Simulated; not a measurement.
# Magnetic order in a calculation of NaYbSe₂

NaYbSe₂ in the trigonal space group R3̄m. Collinear spins, PBEsol+U. Arrows show the moments; their direction in space is only a way to draw them. Other atoms are drawn small. Thin lines mark a cell that repeats in the calculation.

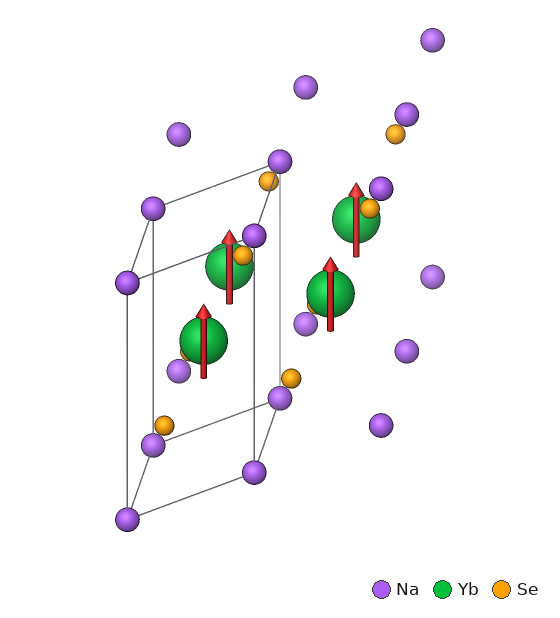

The Yb atoms carry 0.65 μB each, as the program attributes them to the atoms. The cell that ran holds one such atom, so the moments of all Yb atoms are parallel by construction. Whether this order is the lowest in energy takes runs of other orders to tell.

Run time: 2.1 min on 4 threads of Arm Neoverse V2, shared host (SCF, PBEsol+U, spin-polarised, NaYbSe2, 4 atoms, k-mesh 10×10×10, cutoff 420 eV).
